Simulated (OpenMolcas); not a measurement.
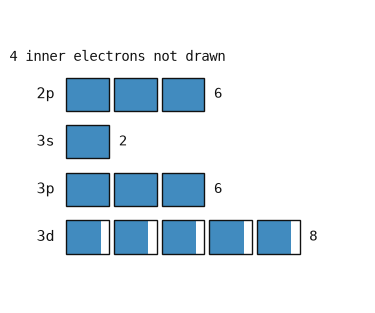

Figure 1. The outer shells of the leading configuration of the lowest level: a box for each of the 2l + 1 orbitals, shaded by the share of the shell that is filled, with the electron count at the right.

Multiconfigurational calculation for Ni²⁺

- system: Ni²⁺, among 4 point charges of −1.5 e at 1.85 Å, tetrahedron (Td), whose field is part of the energies.
- method: state-averaged CASSCF, active space 8 electrons in the shell 3d, basis ANO-RCC-VDZP, DKH2 scalar Hamiltonian, spin-orbit coupling by RASSI with atomic mean-field integrals (OpenMolcas)

**Input file**
```
&GATEWAY
Coord
1

Ni 0.0 0.0 0.0
Basis=ANO-RCC-VDZP
Group=NoSym
NoMove
AngMom=0.0 0.0 0.0
AMFI
XField
4 Angstrom 0
1.068098 1.068098 1.068098 -1.500000
1.068098 -1.068098 -1.068098 -1.500000
-1.068098 1.068098 -1.068098 -1.500000
-1.068098 -1.068098 1.068098 -1.500000
&SEWARD
&RASSCF
FileOrb=start.orb
Symmetry=1
Spin=3
nActEl=8 0 0
Inactive=9
Ras2=5
CIRoot=10 10 1
SDav=10
CIMx=300
Iter=120 100
PrWF=0.3
OrbListing=Nothing
MaxOrb=0
>>> COPY $Project.JobIph JOB001
&RASSCF
FileOrb=start.orb
Symmetry=1
Spin=1
nActEl=8 0 0
Inactive=9
Ras2=5
CIRoot=15 15 1
SDav=15
CIMx=300
Iter=120 100
PrWF=0.3
OrbListing=Nothing
MaxOrb=0
>>> COPY $Project.JobIph JOB002
&RASSI
NrOfJobIphs=2 10 15
1 2 3 4 5 6 7 8 9 10
1 2 3 4 5 6 7 8 9 10 11 12 13 14 15
IphNames
JOB001
JOB002
EJob
SpinOrbit
DIPRint=1.0
SOCoupling=1000.0
Subsets=2
Property=9
'ANGMOM' 1 'ANGMOM' 2 'ANGMOM' 3 'MLTPL  1' 1 'MLTPL  1' 2 'MLTPL  1' 3
'AMFI' 1 'AMFI' 2 'AMFI' 3
SOProperty=3
'ANGMOM' 1 'ANGMOM' 2 'ANGMOM' 3
```

The file start.orb holds starting orbitals from an earlier step. A driver script formed the levels outside the program, from RASSI's spin-orbit matrix and the active-space energies, averaged over the components of each term or state.

Command:
```bash
OMP_NUM_THREADS=1 MOLCAS_MEM=1689 MOLCAS_PROJECT=a pymolcas a.inp > a.log  # once for each step of the input, in one work folder
```

**The program's output (extracts)**
```
--- SEWARD ---
Basis set label: NI.ANO-RCC...5S4P2D1F.

      Electronic valence basis set:
      ------------------
      Associated Effective Charge  28.000000 au
      Associated Actual Charge     28.000000 au
      Nuclear Model: Point charge

      Shell  nPrim  nBasis  Cartesian Spherical Contaminant
         s      21       5        X
         p      15       4        X
         d      10       2                 X
         f       6       1                 X
                  Relativistic Douglas-Kroll-Hess integrals:
                    - DKH order of Hamiltonian: 2
                    - DKH order of Properties : 0
                  Atomic mean-field integrals
--- RASSCF ---
Wave function specifications:
      -----------------------------

      Number of closed shell electrons          18
      Number of electrons in active shells       8
      Max number of holes in RAS1 space          0
      Max nr of electrons in RAS3 space          0
      Number of inactive orbitals                9
      Number of active orbitals                  5
      Number of secondary orbitals              20
      Spin quantum number                      1.0
      State symmetry                             1
Orbital specifications:
      -----------------------

      Symmetry species                           1
                                                 a
      Frozen orbitals                            0
      Inactive orbitals                          9
      Active orbitals                            5
      RAS1 orbitals                              0
      RAS2 orbitals                              5
      RAS3 orbitals                              0
      Secondary orbitals                        20
      Deleted orbitals                           0
      Number of basis functions                 34
      Number of CSFs                            10
      Number of root(s) required                10
      Iter CI   SX   CI       RASSCF       Energy    max ROT     max BLB   max BLB  Level Ln srch  Step   QN
          iter iter root      energy       change     param      element    value   shift minimum  type update
 Nr of preliminary CI iterations:   1
      Total energies have been shifted. Add                -1000.00 au
        1   1    7    0  -521.51756272    0.00E+00  -8.58E-02   11  24 1  3.11E-01*  0.00   0.00    SX    NO
        2   1    7    0  -521.54592641   -2.84E-02*  6.49E-02    9  22 1  2.82E-01*  0.25   0.00    SX    NO
        3   1    7    0  -521.56695232   -2.10E-02*  5.70E-02    9  22 1 -2.18E-01*  0.00   0.00    SX    NO
        4   1    7    0  -521.57004073   -3.09E-03*  5.17E-02    8  21 1  2.01E-01*  0.21   0.00    SX    NO
        5   1    7    0  -521.57904580   -9.01E-03*  3.87E-02    9  22 1 -1.78E-01*  0.00   0.54    SX   YES
        6   1    7    0  -521.59334847   -1.43E-02*  1.36E-02    8  21 1  1.05E-01*  0.16   0.61    QN   YES
        7   1    6    0  -521.60256689   -9.22E-03* -1.69E-03   14  27 1 -1.01E-02*  0.10   1.11    QN   YES
        8   1    6    0  -521.60266469   -9.78E-05* -1.52E-04    9  22 1 -6.66E-04*  0.09   0.96    QN   YES
        9   1    5    0  -521.60266512   -4.29E-07* -9.71E-05   10  19 1  1.02E-04*  0.09   1.28    QN   YES
       10   1    4    0  -521.60266516   -4.21E-08*  1.27E-05    7  20 1  2.45E-05   0.09   1.09    QN   YES
       11   1    3    0  -521.60266516   -8.70E-10  -6.63E-07    8  21 1  5.86E-06   0.09   1.11    QN   YES
      Convergence after 11 iterations
       12   1    3    0  -521.60266516   -1.68E-11  -6.63E-07   14  27 1  5.20E-07   0.09   1.11    QN   YES
      Natural orbitals and occupation numbers for root  1
      sym 1:   2.000000   1.051140   1.051140   1.948860   1.948860
      Natural orbitals and occupation numbers for root  2
      sym 1:   1.881322   1.118678   2.000000   1.118678   1.881322
      Natural orbitals and occupation numbers for root  3
      sym 1:   1.033256   1.966744   1.966744   1.033256   2.000000
::    RASSCF root number  1 Total energy:  -1521.63343922
::    RASSCF root number  2 Total energy:  -1521.63343922
::    RASSCF root number  3 Total energy:  -1521.63343922
::    RASSCF root number  4 Total energy:  -1521.62752642
::    RASSCF root number  5 Total energy:  -1521.62752642
::    RASSCF root number  6 Total energy:  -1521.62752642
::    RASSCF root number  7 Total energy:  -1521.62027668
::    RASSCF root number  8 Total energy:  -1521.54115933
::    RASSCF root number  9 Total energy:  -1521.54115933
::    RASSCF root number 10 Total energy:  -1521.54115933
--- RASSCF ---
Wave function specifications:
      -----------------------------

      Number of closed shell electrons          18
      Number of electrons in active shells       8
      Max number of holes in RAS1 space          0
      Max nr of electrons in RAS3 space          0
      Number of inactive orbitals                9
      Number of active orbitals                  5
      Number of secondary orbitals              20
      Spin quantum number                      0.0
      State symmetry                             1
Orbital specifications:
      -----------------------

      Symmetry species                           1
                                                 a
      Frozen orbitals                            0
      Inactive orbitals                          9
      Active orbitals                            5
      RAS1 orbitals                              0
      RAS2 orbitals                              5
      RAS3 orbitals                              0
      Secondary orbitals                        20
      Deleted orbitals                           0
      Number of basis functions                 34
      Number of CSFs                            15
      Number of root(s) required                15
      Iter CI   SX   CI       RASSCF       Energy    max ROT     max BLB   max BLB  Level Ln srch  Step   QN
          iter iter root      energy       change     param      element    value   shift minimum  type update
 Nr of preliminary CI iterations:   1
      Total energies have been shifted. Add                -1000.00 au
        1   1    6    0  -521.51828257    0.00E+00   2.50E-03   11  24 1 -8.32E-03*  0.09   0.00    SX    NO
        2   1    6    0  -521.51833925   -5.67E-05* -1.83E-03    9  20 1 -1.16E-02*  0.08   0.00    SX    NO
        3   1    6    0  -521.51834395   -4.69E-06* -1.91E-03    9  20 1  9.43E-03*  0.09   0.00    SX    NO
        4   1    6    0  -521.51834784   -3.89E-06* -1.84E-03    9  20 1 -9.56E-03*  0.08   0.00    SX    NO
        5   1    6    0  -521.51835047   -2.63E-06* -9.06E-04    9  20 1  9.29E-03*  0.09   0.50    LS   YES
        6   1    4    0  -521.51842036   -6.99E-05* -1.51E-05   11  24 1 -4.58E-05   0.09   1.01    QN   YES
        7   1    4    0  -521.51842037   -5.83E-09   6.35E-06    9  20 1 -8.19E-06   0.08   1.18    QN   YES
      Convergence after  7 iterations
        8   1    4    0  -521.51842037   -3.84E-10   6.35E-06   12  25 1  2.12E-06   0.08   1.18    QN   YES
      Natural orbitals and occupation numbers for root  1
      sym 1:   1.548837   1.346053   1.718186   1.398524   1.988400
      Natural orbitals and occupation numbers for root  2
      sym 1:   1.446704   1.319131   1.884312   1.451655   1.898197
      Natural orbitals and occupation numbers for root  3
      sym 1:   1.345678   1.407381   1.985645   1.534909   1.726387
::    RASSCF root number  1 Total energy:  -1521.55840770
::    RASSCF root number  2 Total energy:  -1521.55840770
::    RASSCF root number  3 Total energy:  -1521.55840770
::    RASSCF root number  4 Total energy:  -1521.55567958
::    RASSCF root number  5 Total energy:  -1521.55567958
::    RASSCF root number  6 Total energy:  -1521.51798725
::    RASSCF root number  7 Total energy:  -1521.51798725
::    RASSCF root number  8 Total energy:  -1521.51798725
::    RASSCF root number  9 Total energy:  -1521.51456297
::    RASSCF root number 10 Total energy:  -1521.51456297
::    RASSCF root number 11 Total energy:  -1521.51456297
::    RASSCF root number 12 Total energy:  -1521.51438642
::    RASSCF root number 13 Total energy:  -1521.51438642
::    RASSCF root number 14 Total energy:  -1521.51333682
::    RASSCF root number 15 Total energy:  -1521.34996294
--- RASSI ---
SPIN-FREE ENERGIES:
  (Shifted by EMIN (a.u.) =      -1521.6334392196)

 SF State       Relative EMIN(au)   Rel lowest level(eV)    D:o, cm**(-1)      L_eff

     1             0.0000000000        0.0000000000              0.0000         3.0
     2             0.0000000000        0.0000000000              0.0000         3.0
     3             0.0000000000        0.0000000000              0.0000         3.0
     4             0.0059127995        0.1608954705           1297.7095         3.0
     5             0.0059127995        0.1608954705           1297.7095         3.0
     6             0.0059127995        0.1608954705           1297.7095         3.0
     7             0.0131625367        0.3581708701           2888.8429         3.0
    11             0.0750315224        2.0417117361          16467.5157         2.0
    12             0.0750315224        2.0417117361          16467.5157         2.0
    13             0.0750315224        2.0417117361          16467.5157         2.0
    14             0.0777596366        2.1159475065          17066.2676         2.1
    15             0.0777596366        2.1159475065          17066.2676         2.1
    10             0.0922798938        2.5110638328          20253.0957         1.0
     8             0.0922798938        2.5110638328          20253.0957         1.0
     9             0.0922798938        2.5110638328          20253.0957         1.0
    16             0.1154519720        3.1416082035          25338.7790         4.0
    17             0.1154519720        3.1416082035          25338.7790         4.0
    18             0.1154519720        3.1416082035          25338.7790         4.0
    19             0.1188762490        3.2347875268          26090.3209         4.0
    20             0.1188762490        3.2347875268          26090.3209         4.0
    21             0.1188762490        3.2347875268          26090.3209         4.0
    22             0.1190527952        3.2395915929          26129.0683         3.9
    23             0.1190527952        3.2395915929          26129.0683         3.9
    24             0.1201023985        3.2681527533          26359.4296         4.0
    25             0.2834762828        7.7137826221          62215.8527         0.0
     Dipole printing threshold changed to   1.00000000E+00

++ Dipole transition strengths (spin-free states):
   -----------------------------------------------
     for osc. strength at least  1.00000000E+00

  ( Max oscillator strength is only    1.9557150611805824E-006 )
--
Eigenvalues of complex Hamiltonian:
   -----------------------------------
  (Shifted by EMIN (a.u.) =      -1521.6334392196)

 SO State       Relative EMIN(au)   Rel lowest level(eV)    D:o, cm**(-1)     J-value

     1            -0.0047627706        0.0000000000              0.0000         3.2
     2            -0.0034844185        0.0347857332            280.5659         3.6
     3            -0.0034844185        0.0347857332            280.5659         2.9
     4            -0.0034844185        0.0347857332            280.5659         2.8
     5            -0.0017836198        0.0810668243            653.8480         2.7
     6            -0.0017836198        0.0810668243            653.8480         3.4
     7             0.0003605940        0.1394138517           1124.4485         2.7
     8             0.0003605940        0.1394138517           1124.4485         2.9
     9             0.0003605940        0.1394138517           1124.4485         2.8
    10             0.0060772149        0.2949710334           2379.1018         2.5
    11             0.0060772149        0.2949710334           2379.1018         2.5
    12             0.0060772149        0.2949710334           2379.1018         2.5
    13             0.0061918120        0.2980893776           2404.2530         2.4
    14             0.0061918120        0.2980893776           2404.2530         2.6
    15             0.0061918120        0.2980893776           2404.2530         2.3
    16             0.0074789313        0.3331136776           2686.7430         2.4
    17             0.0088581327        0.3706436609           2989.4427         2.1
    18             0.0088581327        0.3706436609           2989.4427         1.3
    19             0.0152922183        0.5457240494           4401.5613         2.1
    20             0.0152922183        0.5457240494           4401.5613         1.7
    21             0.0152922183        0.5457240494           4401.5613         2.1
    22             0.0742350764        2.1496409264          17338.0233         1.6
    23             0.0742350764        2.1496409264          17338.0233         1.6
    24             0.0742350764        2.1496409264          17338.0233         1.6
    25             0.0765869214        2.2136378903          17854.1937         1.6
    26             0.0765869214        2.2136378903          17854.1937         1.6
    27             0.0918946884        2.6301834502          21213.8602         1.8
    28             0.0918946884        2.6301834502          21213.8602         1.1
    29             0.0918946884        2.6301834502          21213.8602         1.8
    30             0.0921851096        2.6380862128          21277.6003         1.9
    31             0.0921851096        2.6380862128          21277.6003         1.2
    32             0.0938387403        2.6830837984          21640.5303         0.7
    33             0.0938387403        2.6830837984          21640.5303         0.9
    34             0.0938387403        2.6830837984          21640.5303         0.7
    35             0.0950872263        2.7170568323          21914.5413         0.0
    36             0.1155450642        3.2737429607          26404.5177         3.2
    37             0.1155450642        3.2737429607          26404.5177         3.0
    38             0.1155450642        3.2737429607          26404.5177         3.2
    39             0.1189566767        3.3665776657          27153.2801         3.5
    40             0.1189566767        3.3665776657          27153.2801         2.6
    41             0.1189566767        3.3665776657          27153.2801         3.4
Weights of the five most important spin-orbit-free states for each spin-orbit state.

 SO State  Total energy (au)           Spin-free states, spin, and weights
 -------------------------------------------------------------------------------------------------------
    1        -0.004763       1 1.0  0.3331    3 1.0  0.3331    2 1.0  0.3331   24 0.0  0.0006   10 1.0  0.0000
    2        -0.003484       2 1.0  0.4366    3 1.0  0.4338    5 1.0  0.0487    6 1.0  0.0330    4 1.0  0.0312
    3        -0.003484       1 1.0  0.4415    3 1.0  0.3244    2 1.0  0.1206    4 1.0  0.0648    5 1.0  0.0321
    4        -0.003484       1 1.0  0.4289    2 1.0  0.3294    3 1.0  0.1283    6 1.0  0.0640    5 1.0  0.0320
    5        -0.001784       2 1.0  0.3833    5 1.0  0.1470    6 1.0  0.1349    3 1.0  0.1278    1 1.0  0.1219
    6        -0.001784       1 1.0  0.3001    3 1.0  0.2943    4 1.0  0.1599    6 1.0  0.1091    5 1.0  0.0970
    7         0.000361       2 1.0  0.3363    3 1.0  0.3256    5 1.0  0.1239    6 1.0  0.0916    4 1.0  0.0617
    8         0.000361       1 1.0  0.3253    3 1.0  0.2733    5 1.0  0.1066    4 1.0  0.0905    2 1.0  0.0887
    9         0.000361       1 1.0  0.3366    2 1.0  0.2623    4 1.0  0.1250    6 1.0  0.1054    3 1.0  0.0884
   10         0.006077       6 1.0  0.2303    5 1.0  0.2298    7 1.0  0.1892    1 1.0  0.1349    3 1.0  0.1017
   11         0.006077       6 1.0  0.2356    4 1.0  0.2270    7 1.0  0.1892    2 1.0  0.1438    1 1.0  0.1313
   12         0.006077       4 1.0  0.2332    5 1.0  0.2327    7 1.0  0.1892    3 1.0  0.1735    2 1.0  0.0928
```

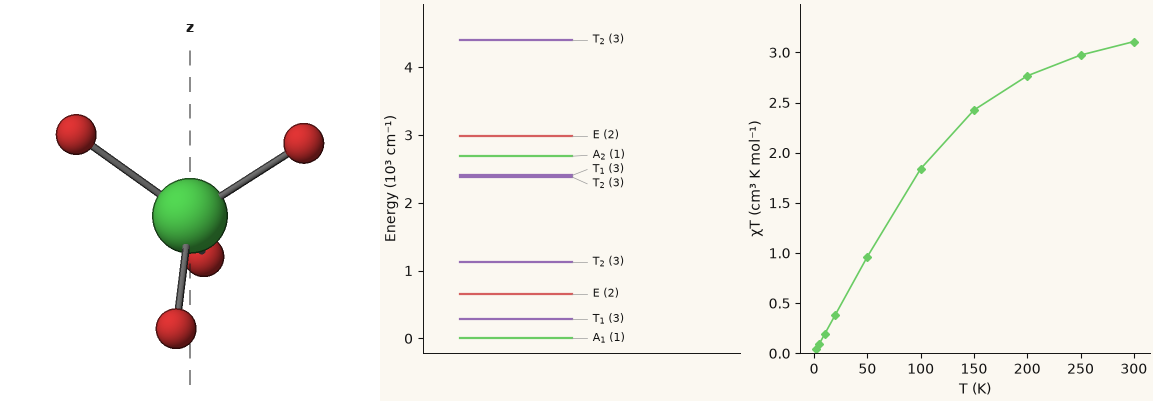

Figure 2. Ni²⁺ (3d⁸) among 4 point charges of −1.5 e at 1.85 Å, arranged as: tetrahedron (Td), with its levels and susceptibility. Labels give the representation in O, Td, D4 or D3 as the site allows (double group for half-integer spin) where it could be assigned and, in brackets, the degeneracy; spin-free states, where drawn, share the zero of the spin-orbit levels. Powder susceptibility by Van Vleck's formula. The ground level is A₁, non-degenerate, 100 % from states of spin multiplicity 3. The next level lies at 281 cm⁻¹ (T₁). χT is 0.0386 cm³ K mol⁻¹ at 2 K and 3.11 at 300 K, an effective moment of 4.99 μB.

**Key numbers**

- outcome: converged
- energy of the lowest spin-free term: −1521.63344 hartree
- energy of the lowest spin-orbit level: −1521.63820 hartree
- largest spread among components of a term: 0.0 cm⁻¹
- hardware: 1 thread of Arm Neoverse V2, 24 GiB of memory available, shared host
- wall time: 4.8 s

**Remarks**

Without dynamic correlation the splittings between terms come out too large, often by 20 to 50 %. Limits: point charges lack covalency, field too small at true ligand charges.
